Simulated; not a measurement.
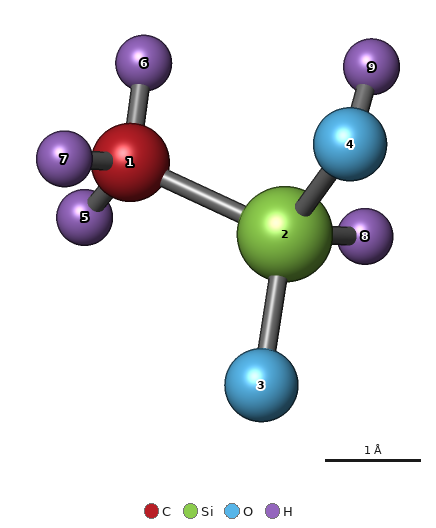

*The input geometry (ball-and-stick view, seen at a tilt; atoms are numbered from 1 in the order of the input).*

## CH$_{5}$O$_{2}$Si: geometry relaxation (part 1 of 2)

CH$_{5}$O$_{2}$Si, multiplicity 2, SMILES C[SiH]([O])O, computed with UKS PBE-D4/def2-SVP.

The geometry: force-field start. Figures and captions count atoms from 1; the log counts them from 0 in places.

### The input
```yaml
crystal:
  periodic: [false, false, false]
  atoms:
    - {symbol: C, position_ang: [0.255800, 1.074700, -0.125400]}
    - {symbol: Si, position_ang: [-0.291300, -0.591400, 0.430600]}
    - {symbol: O, position_ang: [0.096900, -0.781700, 2.070400]}
    - {symbol: O, position_ang: [0.607700, -1.756600, -0.511300]}
    - {symbol: H, position_ang: [-0.320400, 1.872800, 0.454900]}
    - {symbol: H, position_ang: [-0.065100, 1.262600, -1.206400]}
    - {symbol: H, position_ang: [1.329600, 1.248600, -0.013200]}
    - {symbol: H, position_ang: [-1.701300, -0.738400, 0.264100]}
    - {symbol: H, position_ang: [0.176700, -1.636900, -1.380700]}
basis:
  gaussian: {orbitals: def2-SVP}
magnetization: {spin_polarized: true, initial_magnetization: 1}
hamiltonian: {xc: pbe, dispersion: d4}
relax: {f_tol: 0.03, max_steps: 200}
```

Run as:
```bash
dft run in.yaml --threads 4 --pin off --events-out ev --progress --plain --max-ram 10444MiB
```

### What the program printed
```
Functional definition: PBE
  name "PBE"
  cite "Perdew, Burke & Ernzerhof, Phys. Rev. Lett. 77, 3865 (1996) doi:10.1103/PhysRevLett.77.3865"
  parent pbe
  parameter kappa = 0.804
  parameter beta = 0.06672455060314922
  exchange = pbe_x(kappa = kappa, mu = beta*pi^2/3)
  correlation = pbe_c(beta = beta)
930 factors; their error is unknown
mean field evaluation 1: about -13061.8775 eV, gradient 5.3e1 eV
mean field evaluation 2: about -13019.3267 eV, gradient 1.1e2 eV
mean field evaluation 4: about -13073.0084 eV, gradient 9.4e0 eV
mean field evaluation 8: about -13073.4833 eV, gradient 2.0e-1 eV
mean field evaluation 16: about -13073.4341 eV, gradient 3.9e-3 eV
mean field evaluation 32: about -13073.2349 eV, gradient 4.0e0 eV
mean field -13073.43408280 eV, -480.4398410512 hartree, gradient 4.9e-6 eV, S^2 0.752630; 4 other end points of the search recorded, 0 dependent functions left out
the calculation of the forces begins
reference -13073.43411332 eV, -480.4398421728 hartree; 21, 20 occupied and 64, 65 virtual orbitals, 930 factors
relax step   1: F+E_penalty+E_count = -13073.58571293 eV  Δ(F+E_penalty+E_count) = +0.000e0 eV  max|allowed force component| = 2.661e0 eV/Å  Δτ_max = 0.0000 Å  (110 SCF iters, accepted)
these checks for a lower state are left out or cut short: starts, cluster_reference, orbital_swaps, neighbouring_geometries, increment
930 factors; their error is unknown
mean field -13073.64772165 eV, -480.4476921340 hartree, gradient 1.2e-5 eV, S^2 0.752724; 0 other end points of the search recorded, 0 dependent functions left out
[... from here on the field's lines of each further geometry are left out, up to the last ...]
relax step   2: F+E_penalty+E_count = -13073.79910449 eV  Δ(F+E_penalty+E_count) = -2.134e-1 eV  max|allowed force component| = 1.229e0 eV/Å  Δτ_max = 0.0820 Å  (41 SCF iters, accepted)
relax step   3: F+E_penalty+E_count = -13073.89114340 eV  Δ(F+E_penalty+E_count) = -9.204e-2 eV  max|allowed force component| = 6.509e-1 eV/Å  Δτ_max = 0.0813 Å  (39 SCF iters, accepted)
relax step   4: F+E_penalty+E_count = -13073.89496321 eV  Δ(F+E_penalty+E_count) = -3.820e-3 eV  max|allowed force component| = 9.546e-1 eV/Å  Δτ_max = 0.2000 Å  (38 SCF iters, accepted)
relax step   5: F+E_penalty+E_count = -13073.90750530 eV  Δ(F+E_penalty+E_count) = -1.254e-2 eV  max|allowed force component| = 4.004e-1 eV/Å  Δτ_max = 0.0220 Å  (38 SCF iters, accepted)
relax step   6: F+E_penalty+E_count = -13073.91258507 eV  Δ(F+E_penalty+E_count) = -5.080e-3 eV  max|allowed force component| = 1.621e-1 eV/Å  Δτ_max = 0.0443 Å  (38 SCF iters, accepted)
relax step   7: F+E_penalty+E_count = -13073.91776659 eV  Δ(F+E_penalty+E_count) = -5.182e-3 eV  max|allowed force component| = 2.035e-1 eV/Å  Δτ_max = 0.0766 Å  (37 SCF iters, accepted)
relax step   8: F+E_penalty+E_count = -13073.92095210 eV  Δ(F+E_penalty+E_count) = -3.186e-3 eV  max|allowed force component| = 4.021e-1 eV/Å  Δτ_max = 0.0725 Å  (36 SCF iters, accepted)
relax step   9: F+E_penalty+E_count = -13073.92720312 eV  Δ(F+E_penalty+E_count) = -6.251e-3 eV  max|allowed force component| = 1.815e-1 eV/Å  Δτ_max = 0.1359 Å  (37 SCF iters, accepted)
relax step  10: F+E_penalty+E_count = -13073.93432632 eV  Δ(F+E_penalty+E_count) = -7.123e-3 eV  max|allowed force component| = 3.368e-1 eV/Å  Δτ_max = 0.0991 Å  (40 SCF iters, accepted)
relax step  11: F+E_penalty+E_count = -13073.86124747 eV  Δ(F+E_penalty+E_count) = +7.308e-2 eV  max|allowed force component| = 1.965e0 eV/Å  Δτ_max = 0.1954 Å  (43 SCF iters, rejected (line search))
relax step  12: F+E_penalty+E_count = -13073.94829638 eV  Δ(F+E_penalty+E_count) = -1.397e-2 eV  max|allowed force component| = 2.256e-1 eV/Å  Δτ_max = 0.0977 Å  (38 SCF iters, accepted)
relax step  13: F+E_penalty+E_count = -13073.96679766 eV  Δ(F+E_penalty+E_count) = -1.850e-2 eV  max|allowed force component| = 2.733e-1 eV/Å  Δτ_max = 0.0993 Å  (42 SCF iters, accepted)
relax step  14: F+E_penalty+E_count = -13073.98952711 eV  Δ(F+E_penalty+E_count) = -2.273e-2 eV  max|allowed force component| = 1.553e-1 eV/Å  Δτ_max = 0.1497 Å  (42 SCF iters, accepted)
relax step  15: F+E_penalty+E_count = -13073.98652671 eV  Δ(F+E_penalty+E_count) = +3.000e-3 eV  max|allowed force component| = 4.504e-1 eV/Å  Δτ_max = 0.1935 Å  (45 SCF iters, rejected (line search))
relax step  16: F+E_penalty+E_count = -13074.00833111 eV  Δ(F+E_penalty+E_count) = -1.880e-2 eV  max|allowed force component| = 1.815e-1 eV/Å  Δτ_max = 0.0966 Å  (42 SCF iters, accepted)
relax step  17: F+E_penalty+E_count = -13074.02436309 eV  Δ(F+E_penalty+E_count) = -1.603e-2 eV  max|allowed force component| = 2.047e-1 eV/Å  Δτ_max = 0.0992 Å  (41 SCF iters, accepted)
relax step  18: F+E_penalty+E_count = -13074.02653006 eV  Δ(F+E_penalty+E_count) = -2.167e-3 eV  max|allowed force component| = 5.690e-1 eV/Å  Δτ_max = 0.1466 Å  (39 SCF iters, accepted)
relax step  19: F+E_penalty+E_count = -13074.02403200 eV  Δ(F+E_penalty+E_count) = +2.498e-3 eV  max|allowed force component| = 1.208e0 eV/Å  Δτ_max = 0.0490 Å  (38 SCF iters, rejected (line search))
relax step  20: F+E_penalty+E_count = -13074.04043668 eV  Δ(F+E_penalty+E_count) = -1.391e-2 eV  max|allowed force component| = 7.661e-2 eV/Å  Δτ_max = 0.0239 Å  (36 SCF iters, accepted)
relax step  21: F+E_penalty+E_count = -13074.04195084 eV  Δ(F+E_penalty+E_count) = -1.514e-3 eV  max|allowed force component| = 4.110e-2 eV/Å  Δτ_max = 0.0325 Å  (39 SCF iters, accepted)
the calculation of the forces begins
reference -13073.89128730 eV, -480.4566430063 hartree; 21, 20 occupied and 64, 65 virtual orbitals, 930 factors
relax step  22: F+E_penalty+E_count = -13074.04244289 eV  Δ(F+E_penalty+E_count) = -4.921e-4 eV  max|allowed force component| = 1.809e-2 eV/Å  Δτ_max = 0.0119 Å  (38 SCF iters, accepted)
930 factors; their error is unknown
mean field evaluation 256: about -13073.4615 eV, gradient 5.4e0 eV
```

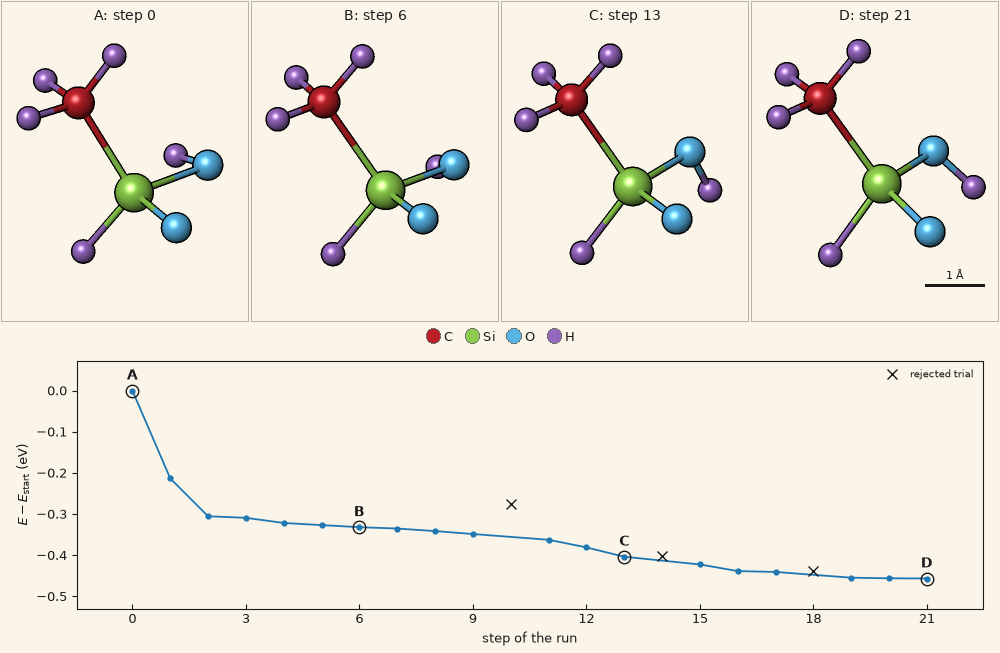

*Frames of the relaxation (ball-and-stick view, seen at a tilt) above the curves, on which the letters mark them (the first geometry is step 0 here and step 1 in the log).*

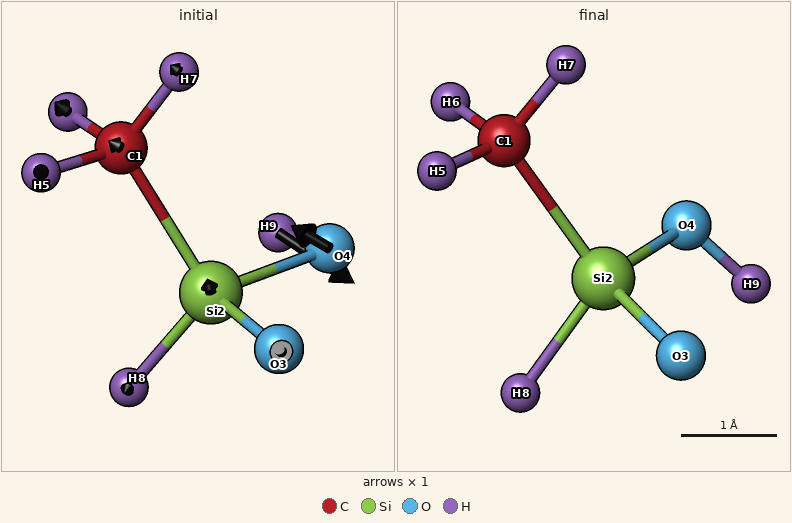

*Before (left) and after (right) the relaxation, at one scale (ball-and-stick view, seen at a tilt). The black arrows give the displacements, at true length.*

The atom that moves furthest after the best rigid fit is H9 (0.99 Å). Largest moves by element: H 0.99 Å, O 0.55 Å, Si 0.18 Å, C 0.17 Å. Distances before and after: Si2–H8 1.427 → 1.535 Å, Si2–O4 1.747 → 1.675 Å, Si2–O3 1.696 → 1.654 Å, C1–Si2 1.840 → 1.876 Å. Among the angles that change: O3–Si2–H8 109.1° → 93.8°, Si2–O4–H9 99.8° → 114.7°, O3–Si2–O4 109.2° → 117.8°. After 21 geometry steps the energy has fallen by 0.457 eV. The largest force component goes from 2.7 to 0.018 eV/Å. The line search rejected the trial steps at points 10, 14, 18 (counted from 0) and went back. (Atoms are counted from 1 in the order of the input.)

```
mean field -13073.89125630 eV, -480.4566418671 hartree, gradient 2.0e-5 eV, S^2 0.753258; 5 other end points of the search recorded, 0 dependent functions left out
the calculation of the forces begins
reference -13073.89128730 eV, -480.4566430063 hartree; 21, 20 occupied and 64, 65 virtual orbitals, 930 factors
Total energy: -13074.04247389 eV, -480.4621990113 hartree
Atom 0 at     0.248219     1.247832    -0.097562 Å, force    -0.001978    -0.003755    -0.005663 eV/Å
Atom 1 at    -0.239049    -0.527142     0.265117 Å, force     0.014276     0.003158    -0.011939 eV/Å
Atom 2 at    -0.021193    -1.041302     1.822414 Å, force    -0.008479    -0.003595     0.006337 eV/Å
Atom 3 at     0.440951    -1.441537    -0.962626 Å, force    -0.015237     0.017843     0.018090 eV/Å
Atom 4 at    -0.266726     1.937060     0.598678 Å, force     0.000682    -0.003018    -0.000277 eV/Å
Atom 5 at    -0.022016     1.503184    -1.141388 Å, force     0.001336     0.007216     0.002690 eV/Å
Atom 6 at     1.343844     1.367104     0.020392 Å, force    -0.005576    -0.002988    -0.003630 eV/Å
Atom 7 at    -1.765147    -0.686774     0.317929 Å, force     0.008476     0.001096     0.001478 eV/Å
Atom 8 at     0.369717    -2.404725    -0.839952 Å, force     0.006500    -0.015956    -0.007087 eV/Å
Dipole moment:    -0.038803     0.065580    -0.295509 e Å
```

### Trajectory as extended XYZ (Å, eV, eV/Å), 22 frames, from step=1 to step=22
```
9
Properties=species:S:1:pos:R:3:forces:R:3 step=1 energy=-13073.58571
C     0.2558    1.0747   -0.1254   -1.3379   1.9919  -0.4463
Si   -0.2913   -0.5914    0.4306    2.6608  -1.6661   0.4144
O     0.0969   -0.7817    2.0704   -0.2631   0.2481  -0.6174
O     0.6077   -1.7566   -0.5113   -1.2450   1.0682   0.6273
H    -0.3204    1.8728    0.4549    0.6124  -0.6117  -0.3119
H    -0.0651    1.2626   -1.2064    0.4364  -0.3936   0.7826
H     1.3296    1.2486   -0.0132    0.4071   0.0079   0.0025
H    -1.7013   -0.7384    0.2641   -1.5959  -0.2381  -0.1186
H     0.1767   -1.6369   -1.3807    0.3252  -0.4064  -0.3326
9
Properties=species:S:1:pos:R:3:forces:R:3 step=2 energy=-13073.79910
C     0.2419    1.1194   -0.1102   -0.4174   0.8726  -0.2330
Si   -0.2666   -0.5977    0.4109    1.2289  -1.1782   0.4042
O     0.1013   -0.7466    2.0491   -0.1500   0.1335  -0.5256
O     0.5742   -1.7910   -0.5123   -0.9054   1.0057   0.2325
H    -0.3044    1.8982    0.4818    0.2049  -0.2970  -0.1334
H    -0.0472    1.2644   -1.1834    0.1496  -0.0900   0.2676
H     1.3268    1.2842   -0.0066    0.1539  -0.0420   0.0163
H    -1.7296   -0.7665    0.2665   -0.5655  -0.0775  -0.0479
H     0.1923   -1.7107   -1.4129    0.3009  -0.3271   0.0193
9
Properties=species:S:1:pos:R:3:forces:R:3 step=3 energy=-13073.89114
C     0.2327    1.1499   -0.1082    0.2296  -0.0379  -0.0405
Si   -0.2567   -0.6095    0.4014   -0.0678  -0.0670   0.3137
O     0.1172   -0.7100    2.0150   -0.0164   0.0466  -0.0541
O     0.5531   -1.7584   -0.5106   -0.3047   0.0676  -0.6509
H    -0.2997    1.8960    0.5013   -0.1051   0.1273   0.0927
H    -0.0175    1.2915   -1.1770   -0.0567   0.0143  -0.0850
H     1.3273    1.2857    0.0142   -0.0731  -0.0352   0.0271
H    -1.7616   -0.8010    0.2746    0.0880   0.0388  -0.0206
H     0.1938   -1.7906   -1.4277    0.3062  -0.1547   0.4177
9
Properties=species:S:1:pos:R:3:forces:R:3 step=4 energy=-13073.89496
C     0.2311    1.1752   -0.0987    0.0002   0.1048   0.0959
Si   -0.2615   -0.5929    0.3936    0.0949  -0.3953  -0.5316
O     0.1497   -0.7123    1.9875    0.0332   0.0357   0.1237
O     0.5296   -1.7364   -0.5577    0.2229   0.4315   0.9546
H    -0.3204    1.9060    0.5233    0.0063   0.0021   0.0146
H    -0.0143    1.3471   -1.1664    0.0038  -0.0795  -0.0172
H     1.3183    1.3125    0.0544    0.0211  -0.0001  -0.0173
H    -1.7635   -0.7565    0.2733   -0.0078   0.0055   0.0052
H     0.2196   -1.9889   -1.4263   -0.3745  -0.1049  -0.6279
9
Properties=species:S:1:pos:R:3:forces:R:3 step=5 energy=-13073.90750
C     0.2319    1.1761   -0.0916   -0.0414   0.0777   0.0652
Si   -0.2587   -0.5983    0.3894   -0.0511  -0.1188  -0.1599
O     0.1521   -0.6973    1.9878    0.0320   0.0174   0.0303
O     0.5379   -1.7282   -0.5537   -0.0191  -0.0838  -0.2745
H    -0.3231    1.9113    0.5257    0.0381  -0.0525  -0.0456
H    -0.0141    1.3251   -1.1642    0.0216  -0.0187   0.0313
H     1.3195    1.3105    0.0608    0.0169   0.0142  -0.0225
H    -1.7592   -0.7599    0.2649   -0.0160  -0.0074  -0.0246
H     0.2022   -1.9858   -1.4361    0.0191   0.1719   0.4004
```

Cost: the run behind this (9 atoms in its input) took 25 s on 4 threads of AMD EPYC 7B13. The host was shared, and the program was a development build.
